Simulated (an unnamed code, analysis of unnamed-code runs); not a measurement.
# Charge state +1 of V_O (F centre) in MgO (Fm-3m), part 2 of 2

Aim: the structure, spin and electronic states of V_O (F centre) in MgO (Fm-3m) with charge +1. The model is a cell of 64 host atoms with 1 O taken out.

unnamed code; plane-wave PAW DFT, LDA; relaxation and single points of a defect supercell at fixed charge in a uniform background.

So far: The starting structure; Relaxing the atoms, LDA.

## (3) Levels and charges at this geometry

Level of this step: plane-wave PAW DFT, LDA; single point of a charged defect supercell on the structure relaxed with LDA (unnamed code).

This run also reports how far each state near the gap is spread, and the spin density at the nuclei.

qp1_M1.point/input.yaml

```yaml
crystal:
  checkpoint: "../qp1_M1.relax_smeared.run"
  host: checkpoint
total_charge: 1
basis:
  ecutwfc: 420
  xc_grid: 2
hamiltonian:
  xc: lda
kpoints:
  mp_grid: { grid: [1, 1, 1] }
magnetization:
  spin_polarized: true
  initial_magnetization: 1
  spin_locking: { lock_magnetization: hard }
scf:
  occupations: { method: fermi_dirac, width: 0.01 }
  max_iter: 80
output:
  forces: true
  eigenvalues: true
  charged_corrections:
    epsilon: 3.25
    static_epsilon: 10.37
    defect_position: [0.25, 0.5, 0.5]
  eigenstates: { localisation: true }
  populations: true
  efg: {}
  band_densities: [{ bands: [v1, v1] }, { bands: [c1, c1] }]
  write_density: true
  write_potential: true
  volumetric_format: npy
checkpoint:
  write: "../qp1_M1.point.run"
  compress: false
  write_wavefunctions: false
  write_every: 100000
```

The run is started by

```sh
$ dft run input.yaml --threads 4 --pin off --max-ram 7536MiB --backend cpu --events-out ev --progress --plain --runs-dir out
```

Numbers of over 12 decimals in the logs are rounded to 6 here.

What it wrote:

```text
[...]
Warning: the atoms were moved onto the symmetric positions of the space group found under crystal.symmetry.tolerance 1.0e-5 (fractional; [...]
crystal.checkpoint: the structure is that of <dir>, a `relax` run, at its step 5: its result, under lda at a charge of 1 e; 63 atoms read, 0 with a starting moment; no density is read with it (checkpoint.read); crystal.structure_sha256 for this input is
[...]
Crystal: 63 atoms, lattice volume = 575.587 Å³
Basis set: ecut = 420 eV, 11123 PW (Γ), exchange–correlation on 120×120×120 points (8 copies of the dense FFT grid, shifted against one another)
Bands: 316, of which v1, the nominal top of the filled ones, is band 253 counted from 1 (252 counted from 0)
Symmetry: 48 space group operations
[...]
k-points: 1
[...]
Starting moments: Σ|m| = 1 μB on 63 of 63 sites
[...]
SCF iter   1: F=—  HF=-78176.633889 eV  |F-HF|=—  |Δ(HF+E_count)|=         —  Δρ=3.79e-2 (↑3.47e-2 ↓3.79e-2)  dr2=1.62e1  dr2_m=7.21e-2  M=1.000 μB ∫|m|=1.017 μB  β_m=0.30  ethr=3.10e-3  ⟨swp⟩=6.0  Hψ=2702  notcnv=0  defer=10
[...]
SCF iter  10: F=-78172.787203 eV  HF=-78172.787203 eV  |F-HF|=8.75e-9  |Δ(HF+E_count)|=   2.42e-8  Δρ=6.91e-7 (↑6.84e-7 ↓6.91e-7)  dr2=1.19e-8  dr2_m=1.94e-11  M=1.000 μB ∫|m|=1.025 μB  ethr=1.98e-11  ⟨swp⟩=7.0  Hψ=3079  notcnv=0
SCF 1 converged in 10 iterations: F = -78172.787203 eV  dr2 = 1.19e-8
[...]
SCF converged after 10 iterations
Stability checked in part: among states of this total moment the steps that led to this state did not find it unstable. No probe was made; neither looks for a lower state of another moment (fixed_total_moment; see scf.lower_state_search)
Magnetization: 1.0000 μB (253.0000 up, 252.0000 down)
Absolute magnetization: 1.0249 μB (∫|ρ↑−ρ↓|, with the PAW one-centre terms)
[...]
Per-site moments (μB) at R_I (Å): [(0.000232545, 0.855633), (2.750934868365227e-5, 0.857408), (0.00108118, 0.852622), [... 60 left out ...]
Free energy (F): -78172.787203 eV
[...]
Internal energy: -78172.787203 eV  (E = F + TS)
E sigma→0 (E₀):  -78172.787203 eV
Fermi energy:    10.524992 (↑ 11.841185, ↓ 9.531486) eV
[...]
--- Forces (eV/Å), atoms counted from 1 ---
  atom   1  Mg    -0.00001044    -0.00000000    -0.00000000
  atom   2  Mg    -0.00008117    -0.00008117    -0.00008117
  [... 9 atoms left out ...]
  atom  12  Mg    -0.00000000     0.00059543     0.00000000
  [... 6 atoms left out ...]
  atom  19  Mg    -0.00000000    -0.00000000     0.00059543
  [... 4 atoms left out ...]
  atom  24  O     -0.00000000    -0.00033008     0.00033008
  atom  25  Mg     0.00059543     0.00000000     0.00000000
  [... 1 atom left out ...]
  atom  27  Mg    -0.00000000    -0.00000000    -0.00059543
  atom  28  Mg    -0.00000000    -0.00059543    -0.00000000
  atom  29  O      0.00033008     0.00000000    -0.00033008
  atom  30  O      0.00033008    -0.00033008     0.00000000
  atom  31  O      0.00000000    -0.00033008    -0.00033008
  [... 24 atoms left out ...]
  atom  56  Mg    -0.00059543    -0.00000000     0.00000000
  [... 7 atoms left out ...]
  max |Σ_I F_I| component: 4.13e-19 eV/Å
--- PAW observables at the nuclei: V_zz in 10²¹ V/m², potentials from the cell's mean, atoms counted from 1 ---
  [... 22 lines on atoms farther from the defect left out ...]
  atom  12  Mg V_zz =    +1.227398   η = 0.0000   by run symmetry: allowed
            electrostatic potential = -1104.300868 V   contact ρ = 7714.139367 e/Å³   contact ρ_s (e/Å³): all electrons +0.358614, valence +0.352802
  [... 12 lines on atoms farther from the defect left out ...]
  atom  19  Mg V_zz =    +1.227398   η = 0.0000   by run symmetry: allowed
[...]
atom  24  O  V_zz =    +1.163838   η = 0.4668   by run symmetry: allowed
[...]
atom  25  Mg V_zz =    +1.227398   η = 0.0000   by run symmetry: allowed
[...]
atom  27  Mg V_zz =    +1.227398   η = 0.0000   by run symmetry: allowed
[...]
atom  28  Mg V_zz =    +1.227398   η = 0.0000   by run symmetry: allowed
[...]
atom  29  O  V_zz =    +1.163838   η = 0.4668   by run symmetry: allowed
[...]
atom  30  O  V_zz =    +1.163838   η = 0.4668   by run symmetry: allowed
[...]
atom  31  O  V_zz =    +1.163838   η = 0.4668   by run symmetry: allowed
[...]
atom  56  Mg V_zz =    +1.227398   η = 0.0000   by run symmetry: allowed
[...]
--- Charged-cell corrections in eV (Makov–Payne, q = +1.000 e, ε = 3.250 of the electrons, 10.370 with the ions) ---
[...]
E_corr1          = +0.755625  (monopole, q²α_M/2εL)
  F Makov-Payne    = n/a  (the rows are of the electrons' constant alone; dft place-levels tells what screens the charge)
[...]
--- Band table (eV) ---
[...]
--- Löwdin populations: 63 sites ---
  site symbol       q [e]    m [muB]
     0     Mg      8.4711     0.0025
     1     Mg      8.4694     0.0001
  [... 9 atoms left out ...]
    11     Mg      8.5373     0.0712
  [... 6 atoms left out ...]
    18     Mg      8.5373     0.0712
  [... 4 atoms left out ...]
    23      O      7.3713     0.0180
    24     Mg      8.5373     0.0712
  [... 1 atom left out ...]
    26     Mg      8.5373     0.0712
    27     Mg      8.5373     0.0712
    28      O      7.3713     0.0180
    29      O      7.3713     0.0180
    30      O      7.3713     0.0180
  [... 24 atoms left out ...]
    55     Mg      8.5373     0.0712
  [... 7 atoms left out ...]
  spilling = 0.009818 (of n_electrons = 505.000000)
--- Band densities, each state counted as filled ---
  window                                       electrons  max residual (eV)  cut levels
  bands: [v1, v1]                    1.000000 + 1.000000             2.8e-4           0
  bands: [c1, c1]                    1.000000 + 1.000000             2.4e-4           0
```

It took 8.8 s on 4 threads of Intel Xeon Platinum 8488C (Sapphire Rapids), shared host; peak memory 1.3 GiB.

From eigenstates.tsv, first k-point; energies on the run's zero. The participation number counts the atoms that a state is spread over, of 63; bands count from 0.

| spin | band | energy (eV) | occupation | participation | largest share on | share |
| --- | --- | --- | --- | --- | --- | --- |
| down | 246 | 7.481 | 1.00 | 19.0 | O39 | 0.08 |
| down | 247 | 7.481 | 1.00 | 17.5 | O5 | 0.09 |
| down | 248 | 7.481 | 1.00 | 18.2 | O47 | 0.08 |
| down | 249 | 8.086 | 1.00 | 33.0 | O38 | 0.04 |
| down | 250 | 8.086 | 1.00 | 33.0 | O38 | 0.04 |
| down | 251 | 8.086 | 1.00 | 32.4 | O46 | 0.05 |
| down | 252 | 10.966 | 0.00 | 14.5 | Mg12 | 0.10 |
| down | 253 | 13.698 | 0.00 | 61.2 | O38 | 0.02 |
| down | 254 | 15.399 | 0.00 | 14.1 | Mg25 | 0.16 |
| down | 255 | 15.399 | 0.00 | 17.1 | Mg19 | 0.12 |
| down | 256 | 15.399 | 0.00 | 17.2 | Mg12 | 0.12 |
| up | 247 | 7.477 | 1.00 | 20.5 | O6 | 0.09 |
| up | 248 | 7.477 | 1.00 | 20.7 | O22 | 0.08 |
| up | 249 | 8.077 | 1.00 | 32.7 | O38 | 0.04 |
| up | 250 | 8.077 | 1.00 | 32.7 | O38 | 0.04 |
| up | 251 | 8.077 | 1.00 | 32.6 | O46 | 0.04 |
| up | 252 | 10.084 | 1.00 | 13.9 | Mg12 | 0.10 |
| up | 253 | 13.598 | 0.00 | 62.2 | O38 | 0.02 |
| up | 254 | 14.950 | 0.00 | 12.5 | Mg12 | 0.17 |
| up | 255 | 14.950 | 0.00 | 13.0 | Mg25 | 0.16 |
| up | 256 | 14.950 | 0.00 | 12.2 | Mg19 | 0.17 |
| up | 257 | 16.140 | 0.00 | 60.2 | O39 | 0.02 |

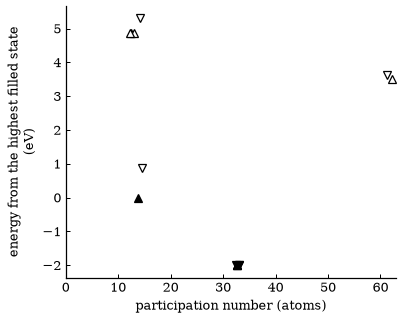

States next to the filling edge at the first k-point: energy against spread. Filled marks are occupied, open marks empty; triangles up and down are the spins.

Under LDA at the zone centre alone, the highest filled state is spin up, spread over 14 of 63 atoms, and the lowest empty one, 0.88 eV above it, is spin down, spread over 15 of 63 atoms.

Valence electrons by atom (Löwdin), nearest atoms first, with the excess over far atoms of the same element, which can also hold differences between inequivalent host sites (the log counts sites from 0):

| atom | distance from the centre (Å) | electrons | excess |
| --- | --- | --- | --- |
| Mg28 | 2.17 | 8.537 | 0.067 |
| Mg25 | 2.17 | 8.537 | 0.067 |
| Mg27 | 2.17 | 8.537 | 0.067 |
| Mg19 | 2.18 | 8.537 | 0.067 |
| Mg56 | 2.18 | 8.537 | 0.067 |
| Mg12 | 2.18 | 8.537 | 0.067 |
| O30 | 2.90 | 7.371 | -0.002 |
| O31 | 2.91 | 7.371 | -0.002 |

The atoms' spheres hold 0.24 of the 1 μB, none over 0.02 μB.

Contact couplings A = (2/3) μ0 ge μB gN μN ρs / (2S h), for each element's most abundant magnetic isotope:

| atom | isotope | distance from the centre (Å) | contact spin density (e/Å³) | A (MHz) |
| --- | --- | --- | --- | --- |
| O8 | 17O | 2.92 | 0.213 | -19.1 |
| O14 | 17O | 2.91 | 0.213 | -19.1 |
| O16 | 17O | 2.91 | 0.213 | -19.1 |
| O21 | 17O | 2.91 | 0.213 | -19.1 |
| O24 | 17O | 2.91 | 0.213 | -19.1 |
| O29 | 17O | 2.91 | 0.213 | -19.1 |
| O30 | 17O | 2.90 | 0.213 | -19.1 |
| O31 | 17O | 2.91 | 0.213 | -19.1 |
| O45 | 17O | 2.92 | 0.213 | -19.1 |
| O52 | 17O | 2.91 | 0.213 | -19.1 |

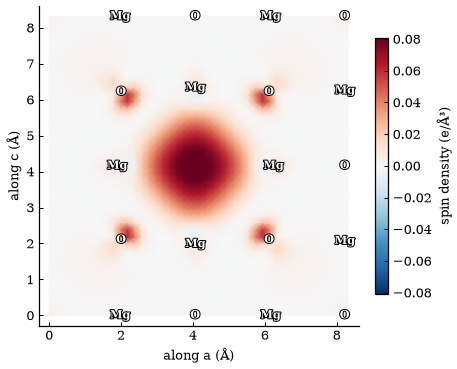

Spin density in the ac plane at fractional y = 0.500, through the centre, with atoms of Mg and O within 0.45 Å of it.

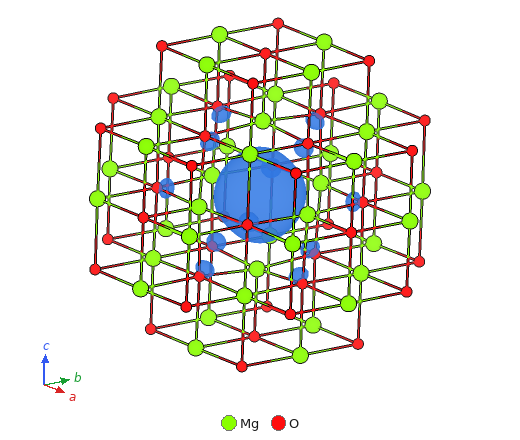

Surface of spin density = 0.03 e/Å³, which holds about 50 % of the integral of its size. Atoms within 5.5 Å of the centre are drawn.

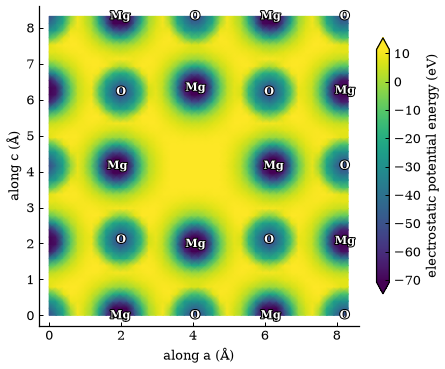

Electrostatic potential energy in the ac plane at fractional y = 0.500, through the centre, with atoms of Mg and O within 0.45 Å of it. With pseudopotentials it is smooth inside the atoms' cores, unlike the true potential.

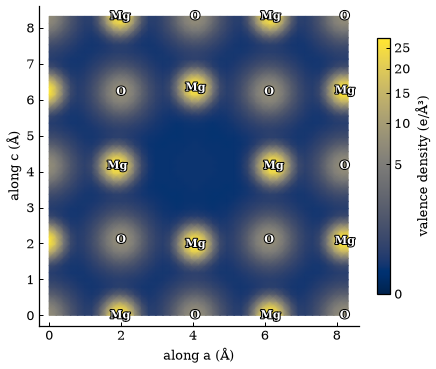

Valence density in the ac plane at fractional y = 0.500, through the centre, with atoms of Mg and O within 0.45 Å of it. It is the smooth field of the valence electrons, not physical close to the nuclei. The colour scale is stretched toward low values.

From the caveats of place-levels on the LDA run of this state at the zone centre alone, each cut to its opening words:

- charge +1 (1 μB): its only k-point is the zone centre, where a defect's energies can be off by tenths of an eV or more

## (4) Results

| Quantity | Value |
| --- | --- |
| charge | +1 |
| total moment | 1.00 μB, locked in the input |
| energy gained in the first finished relaxation of this state as set up | 1.53 eV, from the randomly displaced start |
| largest displacement from the ideal sites | 0.09 Å |
| atoms nearest to the centre | Mg 2.17, Mg 2.17, Mg 2.17, Mg 2.18, Mg 2.18, Mg 2.18 Å |
| correction by place-levels, image charge and alignment (LDA) | 0.08 eV |
| highest filled state at the first k-point | spin up, spread over 14 of 63 atoms |
| lowest empty state at the first k-point | 0.88 eV above it, spin down, spread over 15 of 63 atoms |
| largest contact hyperfine coupling | -19.1 MHz (17O, O8) |

**Reading.** At charge +1 the cell relaxes by 1.53 eV from its start (a figure that depends in part on that start) in its first finished relaxation; after the last one (LDA) atoms stand up to 0.09 Å from the ideal sites; at the first k-point the highest filled state is spread over 14 of 63 atoms and the lowest empty one lies 0.88 eV above it. place-levels (LDA) holds charge +1 at 1 μB, and puts (+1/0) at 2.39 eV above the valence top, with a gap of 5.02 eV. The energy fell by 1.526 eV from the randomly displaced start; against the sites as typed, Mg12 ends farthest off, by 0.09 Å, once the mean shift is taken out. Against a neutral run at the same places, place-levels reads the difference in charge as narrow (1.31 Å where it is widest against the cell, wide from 1.44 Å); the carrier so read can be that of either run. Keep in mind: sampling at the zone centre alone can move energies of charged and open-shell states by tenths of an eV or more in cells of this size; the images are only 8.3 Å apart; LDA makes the gap too small and tends to spread out bound carriers.

[Logs are printed without paths, hosts, clocks, repeated set-up lines and the standing remarks that a program may print on its own settings, such as how far it seeks lower states.]

[Hosts, paths, dates, database ids (printed as entryN), source tags and the programs' standing remarks are cut or masked in the printed files.]

[A defect's name tells the site on which it was built; relaxed atoms can leave that site.]

[For some hosts the program warned that the k-mesh of the response run may be too coarse for force constants and the static dielectric constant; such warnings are not shown here.]
